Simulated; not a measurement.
**Molecular dynamics of C$_{2}$H$_{6}$F$_{2}$OSi (part 1 of 2)**

The run: molecular dynamics of C$_{2}$H$_{6}$F$_{2}$OSi, SMILES C[SiH](F)OCF. Method and program: RKS PBE/def2-SVP.

The geometry comes from this level: PBE0-D4/def2-TZVP. Figures and captions count atoms from 1; the log counts them from 0 in places.

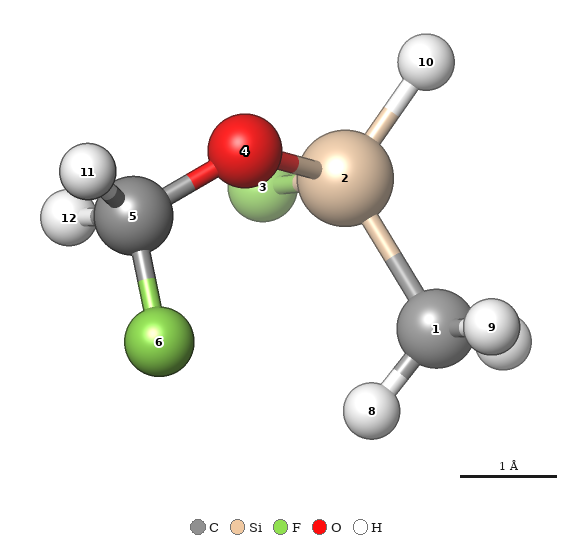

*The structure as given in the input (ball-and-stick view, seen at a tilt; atoms are numbered from 1 in the order of the input).*

Bond lengths as drawn: C–F 1.38 Å, C–H 1.09 to 1.10 Å, C–O 1.37 Å, C–Si 1.84 Å, F–Si 1.60 Å, H–Si 1.48 Å and O–Si 1.65 Å.

Summary

| quantity | value |
| --- | --- |
| outcome | finished |
| mean temperature over the second half | 341 K |
| trajectory | 20 steps, 10 fs |
| ensemble | nvt_nose_hoover |
| temperature in the input | 700 K |
| time step | 0.5 fs |
| potential energy (last step) | −17508.4462 eV |
| SCF solution under orbital rotations (last step) | stable |
| largest force (length of the vector) (last step) | 2.699 eV/Å |
| dipole moment (last step) | 1.35 D |
| hardware | 4 threads of Arm Neoverse V2, 23 GiB of memory available, shared host |
| wall time | 22 s (CPU time 83 s) |
| peak memory | 0.16 GiB |

So short a trajectory is not equilibrated. The temperature stays far from the 700 K of the thermostat over the second half: the run isn't equilibrated.

Input
```yaml
crystal:
  periodic: [false, false, false]
  atoms:
    - {symbol: C, position_ang: [0.108366, -0.105173, 1.764243]}
    - {symbol: Si, position_ang: [1.013201, -0.266208, 0.166952]}
    - {symbol: F, position_ang: [0.967857, -1.799137, -0.291219]}
    - {symbol: O, position_ang: [0.358477, 0.635630, -1.045099]}
    - {symbol: C, position_ang: [-0.830973, 0.412809, -1.690821]}
    - {symbol: F, position_ang: [-1.888340, 0.541277, -0.814434]}
    - {symbol: H, position_ang: [0.590525, -0.701737, 2.542526]}
    - {symbol: H, position_ang: [-0.925471, -0.439826, 1.656260]}
    - {symbol: H, position_ang: [0.095391, 0.938058, 2.088891]}
    - {symbol: H, position_ang: [2.426670, 0.156151, 0.229959]}
    - {symbol: H, position_ang: [-0.954217, 1.171720, -2.466347]}
    - {symbol: H, position_ang: [-0.884483, -0.598862, -2.106910]}
basis:
  gaussian: {orbitals: def2-SVP}
hamiltonian: {xc: {name: PBE}}
md: {timestep: 0.5 fs, n_steps: 20, ensemble: nvt_nose_hoover, temperature: 700, initial_velocities: maxwell_boltzmann, seed: 926}
```

Launch command:
```bash
dft run in.yaml --threads 4 --pin off --events-out ev --progress --plain --max-ram 10444MiB
```

Log
```
Functional definition: PBE
  name "PBE"
  cite "Perdew, Burke & Ernzerhof, Phys. Rev. Lett. 77, 3865 (1996) doi:10.1103/PhysRevLett.77.3865"
  parent pbe
  parameter kappa = 0.804
  parameter beta = 0.06672455060314922
  exchange = pbe_x(kappa = kappa, mu = beta*pi^2/3)
  correlation = pbe_c(beta = beta)
1299 factors; their error is unknown
mean field evaluation 1: about -17498.0675 eV, gradient 7.2e1 eV
mean field evaluation 2: about -17482.4492 eV, gradient 1.1e2 eV
mean field evaluation 4: about -17508.6990 eV, gradient 7.4e0 eV
mean field evaluation 8: about -17508.7268 eV, gradient 1.9e-1 eV
mean field evaluation 16: about -17508.7269 eV, gradient 3.4e-5 eV
mean field -17508.72688463 eV, -643.4338451690 hartree, gradient 3.4e-5 eV, S^2 0.000000; 0 other end points of the search recorded, 0 dependent functions left out
the calculation of the forces begins
reference -17508.72691897 eV, -643.4338464309 hartree; 29, 29 occupied and 89, 89 virtual orbitals, 1299 factors
md step     0: t =     0.00 fs  T =   700.0 K  F+E_penalty+E_count = -17508.72688463 eV  E_kin = 0.904820 eV  conserved = -17507.82206464 eV  (28 SCF iters)
these checks for a lower state are left out or cut short: starts, cluster_reference, orbital_swaps, neighbouring_geometries, increment
1299 factors; their error is unknown
mean field -17508.66658820 eV, -643.4316293159 hartree, gradient 1.7e-5 eV, S^2 0.000000; 0 other end points of the search recorded, 0 dependent functions left out
[... from here on the field's lines of each further geometry are left out, up to the last ...]
md step     1: t =     0.50 fs  T =   654.1 K  F+E_penalty+E_count = -17508.66658820 eV  E_kin = 0.845545 eV  conserved = -17507.82104310 eV  (30 SCF iters)
md step     2: t =     1.00 fs  T =   581.3 K  F+E_penalty+E_count = -17508.57043649 eV  E_kin = 0.751396 eV  conserved = -17507.81904348 eV  (29 SCF iters)
md step     3: t =     1.50 fs  T =   504.9 K  F+E_penalty+E_count = -17508.46957216 eV  E_kin = 0.652654 eV  conserved = -17507.81692982 eV  (30 SCF iters)
md step     4: t =     2.00 fs  T =   449.1 K  F+E_penalty+E_count = -17508.39628550 eV  E_kin = 0.580508 eV  conserved = -17507.81580567 eV  (30 SCF iters)
md step     5: t =     2.50 fs  T =   426.7 K  F+E_penalty+E_count = -17508.36775501 eV  E_kin = 0.551588 eV  conserved = -17507.81622008 eV  (30 SCF iters)
md step     6: t =     3.00 fs  T =   433.5 K  F+E_penalty+E_count = -17508.37797443 eV  E_kin = 0.560320 eV  conserved = -17507.81774261 eV  (30 SCF iters)
md step     7: t =     3.50 fs  T =   452.2 K  F+E_penalty+E_count = -17508.40379716 eV  E_kin = 0.584549 eV  conserved = -17507.81938274 eV  (31 SCF iters)
md step     8: t =     4.00 fs  T =   463.6 K  F+E_penalty+E_count = -17508.41942438 eV  E_kin = 0.599275 eV  conserved = -17507.82034326 eV  (31 SCF iters)
md step     9: t =     4.50 fs  T =   455.3 K  F+E_penalty+E_count = -17508.40862143 eV  E_kin = 0.588489 eV  conserved = -17507.82039604 eV  (31 SCF iters)
md step    10: t =     5.00 fs  T =   425.0 K  F+E_penalty+E_count = -17508.36883520 eV  E_kin = 0.549415 eV  conserved = -17507.81976022 eV  (30 SCF iters)
md step    11: t =     5.50 fs  T =   379.1 K  F+E_penalty+E_count = -17508.30847189 eV  E_kin = 0.490086 eV  conserved = -17507.81880569 eV  (30 SCF iters)
md step    12: t =     6.00 fs  T =   328.1 K  F+E_penalty+E_count = -17508.24149916 eV  E_kin = 0.424154 eV  conserved = -17507.81784585 eV  (31 SCF iters)
md step    13: t =     6.50 fs  T =   283.2 K  F+E_penalty+E_count = -17508.18256757 eV  E_kin = 0.366079 eV  conserved = -17507.81707005 eV  (30 SCF iters)
md step    14: t =     7.00 fs  T =   253.7 K  F+E_penalty+E_count = -17508.14385630 eV  E_kin = 0.327955 eV  conserved = -17507.81656361 eV  (31 SCF iters)
md step    15: t =     7.50 fs  T =   245.9 K  F+E_penalty+E_count = -17508.13349084 eV  E_kin = 0.317883 eV  conserved = -17507.81635532 eV  (32 SCF iters)
md step    16: t =     8.00 fs  T =   262.5 K  F+E_penalty+E_count = -17508.15487968 eV  E_kin = 0.339263 eV  conserved = -17507.81646208 eV  (31 SCF iters)
md step    17: t =     8.50 fs  T =   302.0 K  F+E_penalty+E_count = -17508.20635924 eV  E_kin = 0.390423 eV  conserved = -17507.81690174 eV  (31 SCF iters)
md step    18: t =     9.00 fs  T =   359.3 K  F+E_penalty+E_count = -17508.28092990 eV  E_kin = 0.464370 eV  conserved = -17507.81767927 eV  (31 SCF iters)
md step    19: t =     9.50 fs  T =   424.7 K  F+E_penalty+E_count = -17508.36633426 eV  E_kin = 0.548909 eV  conserved = -17507.81873740 eV  (31 SCF iters)
the calculation of the forces begins
reference -17508.44619036 eV, -643.4235298446 hartree; 29, 29 occupied and 89, 89 virtual orbitals, 1299 factors
1299 factors; their error is unknown
mean field evaluation 192: about -17508.4462 eV, gradient 1.0e-2 eV
mean field -17508.44615569 eV, -643.4235285705 hartree, gradient 2.1e-5 eV, S^2 0.000000; 1 other end points of the search recorded, 0 dependent functions left out
the calculation of the forces begins
reference -17508.44619036 eV, -643.4235298446 hartree; 29, 29 occupied and 89, 89 virtual orbitals, 1299 factors
md step    20: t =    10.00 fs  T =   485.7 K  F+E_penalty+E_count = -17508.44615569 eV  E_kin = 0.627797 eV  conserved = -17507.81990753 eV  (29 SCF iters)
```

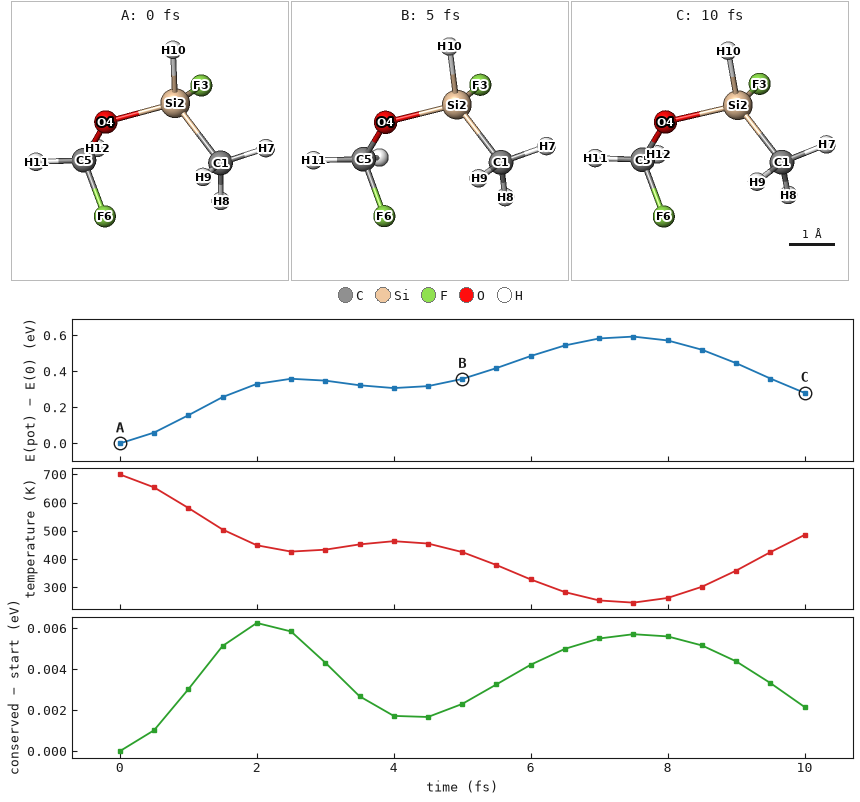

*Frames of the molecular dynamics (ball-and-stick, seen at a tilt) above the curves, on which the letters mark them.*

The trajectory kept here has 21 frames over 10 fs. The temperature starts at 700 K, ranges from 246 to 700 K and averages 341 K over the second half. The potential energy ends 0.281 eV above its first value. The conserved quantity stays within 0.0063 eV. After an unweighted best fit of the last frame on the first, the root-mean-square displacement is 0.13 Å, and H8 has moved furthest (0.24 Å).

```
Total energy: -17508.44619036 eV, -643.4235298446 hartree
Atom 0 at     0.139173    -0.106918     1.791424 Å, force    -0.614679    -0.334141     1.413427 eV/Å
Atom 1 at     0.988881    -0.274489     0.234737 Å, force     0.694499     0.556027    -2.548193 eV/Å
Atom 2 at     0.997359    -1.786835    -0.336688 Å, force    -0.174888    -1.091793     0.133285 eV/Å
Atom 3 at     0.338771     0.597052    -1.088896 Å, force     1.070248     0.068428     0.790999 eV/Å
Atom 4 at    -0.829091     0.418259    -1.723633 Å, force    -1.337731    -2.184584     0.349779 eV/Å
Atom 5 at    -1.883649     0.577842    -0.817020 Å, force    -0.338371     0.505766     0.076623 eV/Å
Atom 6 at     0.747240    -0.566934     2.633777 Å, force    -0.543528     0.453320    -0.533831 eV/Å
Atom 7 at    -0.822346    -0.673219     1.666110 Å, force     0.208337     0.422218     0.342890 eV/Å
Atom 8 at    -0.044754     0.982469     1.958514 Å, force    -0.111798    -0.390374     0.216291 eV/Å
Atom 9 at     2.371115     0.174324     0.102531 Å, force     0.674304     0.295804     0.395123 eV/Å
Atom 10 at    -0.892257     1.141864    -2.527199 Å, force    -0.337706     0.709205    -0.714643 eV/Å
Atom 11 at    -1.054158    -0.655144    -2.110023 Å, force     0.811311     0.990124     0.078250 eV/Å
Dipole moment:     0.035772     0.069965     0.269983 e Å
```

Trajectory as extended XYZ (Å, eV, eV/Å), 21 frames, from step=0 to step=20
```
12
Properties=species:S:1:pos:R:3:forces:R:3 step=0 time_fs=0.0 energy=-17508.72689 temperature=700.0
C     0.1084   -0.1052    1.7642    0.0858  -0.0027  -0.1540
Si    1.0132   -0.2662    0.1670    0.4673   0.5937   0.9376
F     0.9679   -1.7991   -0.2912   -0.0529  -1.4566  -0.4346
O     0.3585    0.6356   -1.0451    0.0161   0.6963  -0.7098
C    -0.8310    0.4128   -1.6908   -0.1417   0.1262   0.4252
F    -1.8883    0.5413   -0.8144   -0.3664   0.0092   0.2726
H     0.5905   -0.7017    2.5425    0.2360  -0.2881   0.3988
H    -0.9255   -0.4398    1.6563   -0.5194  -0.1523  -0.0721
H     0.0954    0.9381    2.0889   -0.0203   0.5167   0.1770
H     2.4267    0.1562    0.2300    0.3117   0.1266   0.0269
H    -0.9542    1.1717   -2.4663   -0.0291   0.4278  -0.5457
H    -0.8845   -0.5989   -2.1069    0.0128  -0.5969  -0.3218
12
Properties=species:S:1:pos:R:3:forces:R:3 step=1 time_fs=0.5 energy=-17508.66659 temperature=654.1
C     0.1103   -0.1056    1.7658    0.1983   0.2259  -0.6349
Si    1.0106   -0.2676    0.1707    0.7339   0.7827   0.7631
F     0.9695   -1.7965   -0.2931   -0.0679  -1.5516  -0.4399
O     0.3560    0.6332   -1.0476    0.2054   0.6289  -0.5650
C    -0.8277    0.4115   -1.6917   -0.3846   1.1126   0.4449
F    -1.8874    0.5424   -0.8153   -0.4208   0.1022   0.3571
H     0.5888   -0.6862    2.5318    0.5695  -0.6465   0.9017
H    -0.9056   -0.4529    1.6560   -0.9739  -0.2631  -0.1160
H     0.0926    0.9336    2.0766   -0.0589   0.7691   0.2618
H     2.4367    0.1593    0.2186    0.0836   0.0659   0.0481
H    -0.9523    1.1800   -2.4731    0.0172   0.1568  -0.3123
H    -0.9098   -0.5808   -2.0878    0.0984  -1.3828  -0.7088
12
Properties=species:S:1:pos:R:3:forces:R:3 step=2 time_fs=1.0 energy=-17508.57044 temperature=581.3
C     0.1122   -0.1060    1.7672    0.2558   0.4690  -1.0620
Si    1.0081   -0.2690    0.1745    0.9944   0.9555   0.5780
F     0.9711   -1.7940   -0.2950   -0.0818  -1.6338  -0.4421
O     0.3535    0.6309   -1.0501    0.3930   0.5604  -0.4191
C    -0.8246    0.4103   -1.6925   -0.5936   2.0262   0.4239
F    -1.8866    0.5436   -0.8161   -0.4752   0.2011   0.4447
H     0.5884   -0.6722    2.5232    0.8833  -0.9667   1.3682
H    -0.8880   -0.4666    1.6555   -1.3537  -0.3619  -0.1516
H     0.0896    0.9310    2.0649   -0.1005   0.9576   0.3243
H     2.4470    0.1625    0.2074   -0.1372   0.0072   0.0731
H    -0.9504    1.1886   -2.4806    0.0611  -0.1147  -0.0808
H    -0.9348   -0.5660   -2.0703    0.1545  -2.1000  -1.0567
12
Properties=species:S:1:pos:R:3:forces:R:3 step=3 time_fs=1.5 energy=-17508.46957 temperature=504.9
C     0.1142   -0.1063    1.7684    0.2525   0.6752  -1.3645
Si    1.0057   -0.2702    0.1784    1.2404   1.1079   0.3824
F     0.9727   -1.7918   -0.2969   -0.0944  -1.7018  -0.4408
O     0.3511    0.6286   -1.0527    0.5777   0.4941  -0.2729
C    -0.8215    0.4096   -1.6932   -0.7842   2.7029   0.3320
F    -1.8858    0.5448   -0.8169   -0.5278   0.3039   0.5323
H     0.5902   -0.6605    2.5179    1.1282  -1.1951   1.7245
H    -0.8737   -0.4812    1.6546   -1.6068  -0.4272  -0.1711
H     0.0864    0.9307    2.0540   -0.1427   1.0586   0.3609
H     2.4569    0.1658    0.1963   -0.3413  -0.0469   0.1014
H    -0.9484    1.1970   -2.4882    0.0987  -0.3633   0.1287
H    -0.9594   -0.5562   -2.0554    0.1997  -2.6083  -1.3129
12
Properties=species:S:1:pos:R:3:forces:R:3 step=4 time_fs=2.0 energy=-17508.39629 temperature=449.1
C     0.1163   -0.1065    1.7693    0.1957   0.7923  -1.4792
Si    1.0034   -0.2714    0.1823    1.4659   1.2368   0.1771
F     0.9743   -1.7897   -0.2989   -0.1058  -1.7550  -0.4357
O     0.3488    0.6264   -1.0554    0.7584   0.4332  -0.1268
C    -0.8187    0.4094   -1.6939   -0.9867   3.0103   0.1463
F    -1.8850    0.5461   -0.8176   -0.5761   0.4074   0.6161
H     0.5946   -0.6517    2.5167    1.2572  -1.2857   1.9021
H    -0.8632   -0.4968    1.6533   -1.6964  -0.4397  -0.1684
H     0.0828    0.9329    2.0440   -0.1825   1.0587   0.3713
H     2.4660    0.1689    0.1855   -0.5221  -0.0945   0.1323
H    -0.9461    1.2045   -2.4956    0.1274  -0.5728   0.3037
H    -0.9836   -0.5527   -2.0437    0.2649  -2.7912  -1.4388
12
Properties=species:S:1:pos:R:3:forces:R:3 step=5 time_fs=2.5 energy=-17508.36775 temperature=426.7
C     0.1184   -0.1065    1.7699    0.1002   0.7879  -1.3739
Si    1.0013   -0.2725    0.1863    1.6668   1.3404  -0.0366
F     0.9759   -1.7879   -0.3010   -0.1160  -1.7929  -0.4267
O     0.3465    0.6243   -1.0580    0.9338   0.3802   0.0182
C    -0.8160    0.4099   -1.6945   -1.2294   2.9020  -0.1286
F    -1.8844    0.5474   -0.8183   -0.6166   0.5071   0.6910
H     0.6021   -0.6459    2.5200    1.2422  -1.2174   1.8633
H    -0.8568   -0.5135    1.6516   -1.6123  -0.3879  -0.1409
H     0.0789    0.9377    2.0348   -0.2168   0.9578   0.3586
H     2.4739    0.1719    0.1750   -0.6755  -0.1343   0.1649
H    -0.9435    1.2106   -2.5022    0.1457  -0.7339   0.4378
H    -1.0072   -0.5558   -2.0353    0.3778  -2.6090  -1.4271
```
